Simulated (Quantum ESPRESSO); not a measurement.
# Collinear magnetic orders of Mn3CuN with Quantum ESPRESSO

A self-consistent run ends on one state, which hangs on the start. Several orders of Mn3CuN are started in Quantum ESPRESSO and their energies compared.

Main program and level: Quantum ESPRESSO 7.5; PBE; plane waves with SSSP 1.3 efficiency PBE potentials, no spin-orbit coupling.

## (1) Starting point

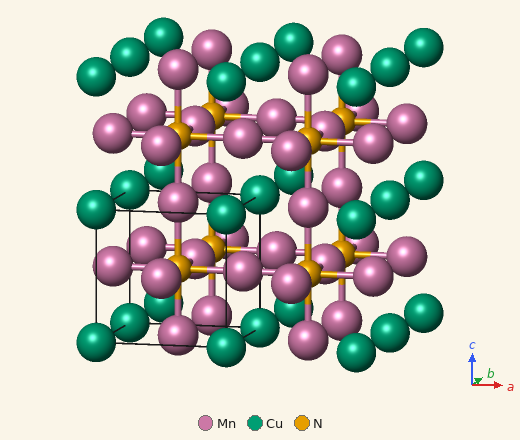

Start, viewed slightly off an axis; manganese pink, copper teal, nitrogen orange. 2×2×2 cells are drawn. Some periodic images of atoms are drawn too.

The cell comes from Materials Project 2023-11-01, a database of computed structures, and need not be the stable phase.

## (2) Run 1 (ferro +++)

The signs are those of the starting moments on the seeded atoms, the atoms that are given a moment.

Contents of pw.in:

```
&CONTROL
  calculation = 'scf'
  prefix = 'pwscf'
  outdir = './tmp'
  pseudo_dir = './pseudo'
  disk_io = 'nowf'
  tprnfor = .true.
  tstress = .true.
/
&SYSTEM
  ibrav = 0
  nat = 5
  ntyp = 3
  ecutwfc = 65
  ecutrho = 780
  nbnd = 46
  occupations = 'smearing'
  smearing = 'fd'
  degauss = 0.00734986
  nspin = 2
  starting_magnetization(1) = 0.2333
  starting_magnetization(2) = 0
  starting_magnetization(3) = 0
/
&ELECTRONS
  conv_thr = 1d-08
  electron_maxstep = 150
  mixing_beta = 0.3
  diago_david_ndim = 4
/
ATOMIC_SPECIES
Mn     54.9380 mn_pbe_v1.5.uspp.F.UPF
Cu     63.5460 Cu.paw.z_11.ld1.psl.v1.0.0-low.upf
N      14.0070 N.pbe-n-radius_5.UPF
CELL_PARAMETERS bohr
   7.2354722031    0.0000000000    0.0000000000
   0.0000000000    7.2354722031    0.0000000000
   0.0000000000    0.0000000000    7.2354722031
ATOMIC_POSITIONS crystal
Mn      0.0000000000    0.5000000000    0.5000000000
Mn      0.5000000000    0.5000000000    0.0000000000
Mn      0.5000000000    0.0000000000    0.5000000000
Cu      0.0000000000    0.0000000000    0.0000000000
N       0.5000000000    0.5000000000    0.5000000000
K_POINTS automatic
8 8 8 0 0 0
```

Launch:

```sh
$ OMP_NUM_THREADS=1 mpirun -n 2 pw.x -nk 2 -in pw.in > pw.out
```

What it wrote:

```text
Program PWSCF v.7.5 starts

     file Cu.paw.z_11.ld1.psl.v1.0.0-low.upf: wavefunction(s)  4S 3D renormalized
     Message from routine setup:
     using ibrav=0 with symmetry is DISCOURAGED, use correct ibrav instead

     K-points division:     npool     =       2
     Subspace diagonalization in iterative solution of the eigenvalue problem:

     G-vector sticks info
     --------------------
     sticks:   dense  smooth     PW     G-vecs:    dense   smooth      PW
     Sum        3249    1085    325               139513    26865    4385

     Using Slab Decomposition

     bravais-lattice index     =            0
     lattice parameter (alat)  =       7.2355  a.u.
     unit-cell volume          =     378.7919 (a.u.)^3
     number of atoms/cell      =            5
     number of atomic types    =            3
     number of electrons       =        61.00
     number of Kohn-Sham states=           46
     kinetic-energy cutoff     =      65.0000  Ry
     charge density cutoff     =     780.0000  Ry
     scf convergence threshold =      1.0E-08
     mixing beta               =       0.3000
     number of iterations used =            8  plain     mixing
     Exchange-correlation= PBE
                           (   1   4   3   4   0   0   0)

     celldm(1)=   7.235472  celldm(2)=   0.000000  celldm(3)=   0.000000
     celldm(4)=   0.000000  celldm(5)=   0.000000  celldm(6)=   0.000000

     crystal axes: (cart. coord. in units of alat)
               a(1) = (   1.000000   0.000000   0.000000 )
               a(2) = (   0.000000   1.000000   0.000000 )
               a(3) = (   0.000000   0.000000   1.000000 )

     reciprocal axes: (cart. coord. in units 2 pi/alat)
               b(1) = (  1.000000  0.000000  0.000000 )
               b(2) = (  0.000000  1.000000  0.000000 )
               b(3) = (  0.000000  0.000000  1.000000 )

     PseudoPot. # 1 for Mn read from file:
     mn_pbe_v1.5.uspp.F.UPF
     Pseudo is Ultrasoft + core correction, Zval = 15.0
     Generated by new atomic code, or converted to UPF format
     Using radial grid of  859 points,  6 beta functions with:
                l(1) =   0
                l(2) =   0
                l(3) =   1
                l(4) =   1
                l(5) =   2
                l(6) =   2
     Q(r) pseudized with  8 coefficients,  rinner =    0.950   0.950   0.950
                                                       0.950   0.950

     PseudoPot. # 2 for Cu read from file:
     Cu.paw.z_11.ld1.psl.v1.0.0-low.upf
     Pseudo is Projector augmented-wave + core cor, Zval = 11.0
     Generated using &quot;atomic&quot; code by A. Dal Corso  v.6.3MaX
     Shape of augmentation charge: PSQ
     Using radial grid of 1199 points,  6 beta functions with:
                l(1) =   0
                l(2) =   0
                l(3) =   1
                l(4) =   1
                l(5) =   2
                l(6) =   2
     Q(r) pseudized with 0 coefficients

     PseudoPot. # 3 for N  read from file:
     N.pbe-n-radius_5.UPF
     Pseudo is Ultrasoft + core correction, Zval =  5.0
     Generated using "atomic" code by A. Dal Corso  v.5.1
     Using radial grid of 1085 points,  4 beta functions with:
                l(1) =   0
                l(2) =   0
                l(3) =   1
                l(4) =   1
     Q(r) pseudized with 0 coefficients

     atomic species   valence    mass     pseudopotential
     Mn               15.00    54.93800     Mn( 1.00)
     Cu               11.00    63.54600     Cu( 1.00)
     N                 5.00    14.00700     N ( 1.00)

     Starting magnetic structure
     atomic species   magnetization
     Mn              0.233
     Cu              0.000
     N               0.000

     48 Sym. Ops., with inversion, found

   Cartesian axes

     site n.     atom                  positions (alat units)
         1        Mn     tau(   1) = (   0.0000000   0.5000000   0.5000000  )
         2        Mn     tau(   2) = (   0.5000000   0.5000000   0.0000000  )
         3        Mn     tau(   3) = (   0.5000000   0.0000000   0.5000000  )
         4        Cu     tau(   4) = (   0.0000000   0.0000000   0.0000000  )
         5        N      tau(   5) = (   0.5000000   0.5000000   0.5000000  )

     number of k points=    35  Fermi-Dirac smearing, width (Ry)=  0.0073
                       cart. coord. in units 2pi/alat
        k(    1) = (   0.0000000   0.0000000   0.0000000), wk =   0.0019531
        k(    2) = (   0.0000000   0.0000000   0.1250000), wk =   0.0117188
        k(    3) = (   0.0000000   0.0000000   0.2500000), wk =   0.0117188
        k(    4) = (   0.0000000   0.0000000   0.3750000), wk =   0.0117188
        k(    5) = (   0.0000000   0.0000000  -0.5000000), wk =   0.0058594
        [... 30 further k-points ...]

     Dense  grid:   139513 G-vectors     FFT dimensions: (  72,  72,  72)

     Smooth grid:    26865 G-vectors     FFT dimensions: (  40,  40,  40)

     Check: negative core charge=   -0.000014
     Generating pointlists ...
     new r_m :   0.2063 (alat units)  1.4923 (a.u.) for type    1
     new r_m :   0.2917 (alat units)  2.1105 (a.u.) for type    2
     new r_m :   0.2063 (alat units)  1.4923 (a.u.) for type    3

     Initial potential from superposition of free atoms

     starting charge      59.4995, renormalised to      61.0000
     Starting wfcs are   52 randomized atomic wfcs
     Checking if some PAW data can be deallocated...

     Self-consistent Calculation

     iteration #  1     ecut=    65.00 Ry     beta= 0.30
     Davidson diagonalization with overlap
     ethr =  1.00E-02,  avg # of iterations =  3.3

     total energy              =    -865.49075145 Ry
     estimated scf accuracy    <       5.20843426 Ry

     total magnetization       =     7.73 Bohr mag/cell
     absolute magnetization    =     7.89 Bohr mag/cell

     iteration #  2     ecut=    65.00 Ry     beta= 0.30
     Davidson diagonalization with overlap
     ethr =  8.54E-03,  avg # of iterations =  2.0

     total energy              =    -866.75394906 Ry
     estimated scf accuracy    <       1.61221167 Ry

     total magnetization       =     7.83 Bohr mag/cell
     absolute magnetization    =     8.43 Bohr mag/cell

     iteration #  3     ecut=    65.00 Ry     beta= 0.30
     Davidson diagonalization with overlap
     ethr =  2.64E-03,  avg # of iterations =  2.1

     total energy              =    -866.94357907 Ry
     estimated scf accuracy    <       0.05258758 Ry

     total magnetization       =     8.38 Bohr mag/cell
     absolute magnetization    =     8.87 Bohr mag/cell

     [... further iterations left out ...]

     iteration # 12     ecut=    65.00 Ry     beta= 0.30
     Davidson diagonalization with overlap
     ethr =  1.03E-07,  avg # of iterations =  1.9

     total energy              =    -866.96146181 Ry
     estimated scf accuracy    <       0.00000273 Ry

     total magnetization       =     7.61 Bohr mag/cell
     absolute magnetization    =     8.27 Bohr mag/cell

     iteration # 13     ecut=    65.00 Ry     beta= 0.30
     Davidson diagonalization with overlap
     ethr =  4.48E-09,  avg # of iterations =  2.1

     total energy              =    -866.96146275 Ry
     estimated scf accuracy    <       0.00000062 Ry

     total magnetization       =     7.61 Bohr mag/cell
     absolute magnetization    =     8.27 Bohr mag/cell

     iteration # 14     ecut=    65.00 Ry     beta= 0.30
     Davidson diagonalization with overlap
     ethr =  1.01E-09,  avg # of iterations =  1.0

     total energy              =    -866.96146270 Ry
     estimated scf accuracy    <       0.00000053 Ry

     total magnetization       =     7.61 Bohr mag/cell
     absolute magnetization    =     8.27 Bohr mag/cell

     iteration # 15     ecut=    65.00 Ry     beta= 0.30
     Davidson diagonalization with overlap
     ethr =  8.64E-10,  avg # of iterations =  1.2

     Magnetic moment per site  (integrated on atomic sphere of radius R)
     atom   1 (R=0.206)  charge= 11.9148  magn=  2.2093
     atom   2 (R=0.206)  charge= 11.9148  magn=  2.2093
     atom   3 (R=0.206)  charge= 11.9148  magn=  2.2093
     atom   4 (R=0.292)  charge= 10.0898  magn=  0.1436
     atom   5 (R=0.206)  charge=  4.2572  magn= -0.1132

     End of self-consistent calculation

     [... lines left out ...]
     the Fermi energy is    15.5892 ev

!    total energy              =    -866.96146278 Ry
     estimated scf accuracy    <          2.2E-09 Ry
     smearing contrib. (-TS)   =      -0.01139235 Ry
     internal energy E=F+TS    =    -866.95007043 Ry

     The total energy is F=E-TS. E is the sum of the following terms:
     one-electron contribution =    -323.50435055 Ry
     hartree contribution      =     204.83940276 Ry
     xc contribution           =    -129.93831524 Ry
     ewald contribution        =    -528.49406384 Ry
     one-center paw contrib.   =     -89.85274357 Ry

     total magnetization       =     7.61 Bohr mag/cell
     absolute magnetization    =     8.27 Bohr mag/cell

     convergence has been achieved in  15 iterations

     Forces acting on atoms (cartesian axes, Ry/au):

     atom    1 type  1   force =     0.00000000    0.00000000    0.00000000
     atom    2 type  1   force =     0.00000000    0.00000000    0.00000000
     atom    3 type  1   force =     0.00000000    0.00000000    0.00000000
     atom    4 type  2   force =     0.00000000    0.00000000    0.00000000
     atom    5 type  3   force =     0.00000000    0.00000000    0.00000000

     Total force =     0.000000     Total SCF correction =     0.000000

     Computing stress (Cartesian axis) and pressure

          total   stress  (Ry/bohr**3)                   (kbar)     P=        0.39
   0.00000268   0.00000000   0.00000000            0.39        0.00        0.00
   0.00000000   0.00000268   0.00000000            0.00        0.39        0.00
   0.00000000   0.00000000   0.00000268            0.00        0.00        0.39

=------------------------------------------------------------------------------=
   JOB DONE.
=------------------------------------------------------------------------------=
```

It took 3 min on 2 MPI ranks of AMD EPYC 7R43, shared host; peak memory 0.86 GiB; 6 min of CPU time.

Spin moment in the atom's sphere by atom:

```tsv
atom	spin moment in the atom's sphere (μB)
Mn1	2.21
Mn2	2.21
Mn3	2.21
Cu4	0.14
N5	-0.11
```

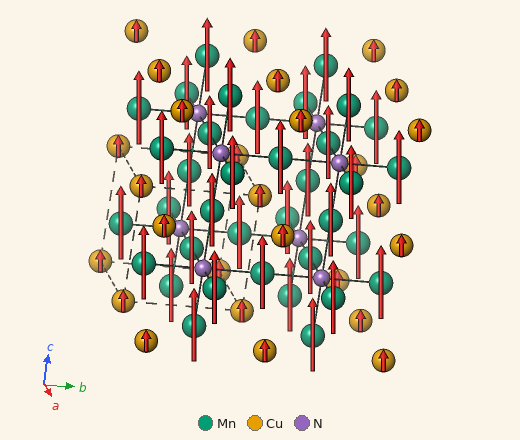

Spin moment in the atom's sphere as arrows, the longest 2.21 μB. Up and down stand for the sign. Arrows give size and sign along the axis of quantisation, drawn up and down the page. Each arrow also spans its atom, so small moments look longer than they are. 2×2×2 cells are drawn. Some periodic images of atoms are drawn too.

This step gave:

```
smearing term TS       : 0.1550 eV
pressure               : 0.0395 GPa
magnetization          : 7.607 μB
absolute magnetization : 8.269 μB
final state            : ferromagnetic
```

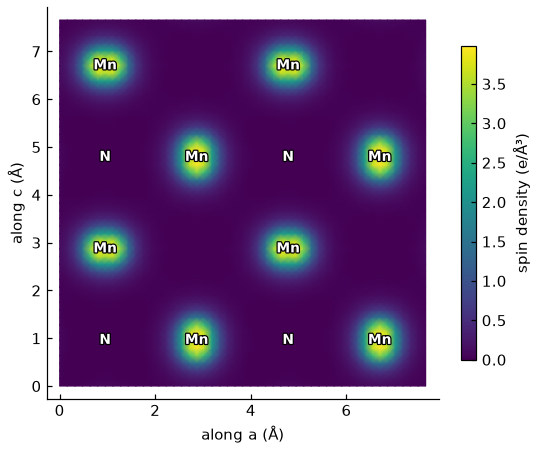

Spin density in the ac plane at fractional y = 0.500, with atoms of Mn and N within 0.2 Å of it. The map starts off the cell's origin, so that atoms lie inside it.

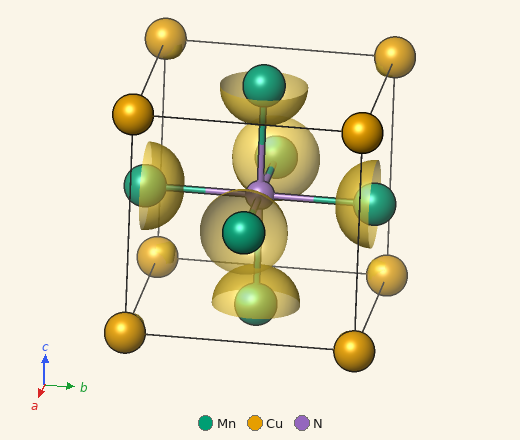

Surface of spin density = 0.39 e/Å³, which holds about 70 % of the integral of its size.

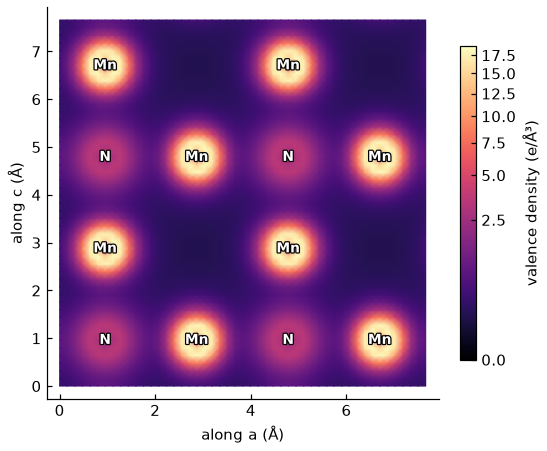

Valence density in the ac plane at fractional y = 0.500, with atoms of Mn and N within 0.2 Å of it. It is the smooth field of the valence electrons, not physical close to the nuclei. The map starts off the cell's origin, so that atoms lie inside it. The colour scale is stretched toward low values.

[end of part 1 of 2]

[Logs and program files are shortened in this print: banners, set-up blocks, solver, clock and traceback lines can be left out without a mark of their own.]

[Logs are printed without paths, hosts, clocks, repeated set-up lines and the standing remarks that a program may print on its own settings, such as how far it seeks lower states.]

[Hosts, paths, dates, database ids (printed as entryN), source tags and the programs' standing remarks are cut or masked in the printed files.]

[Where a cell is said to come from a database of computed structures, the database is the Materials Project.]
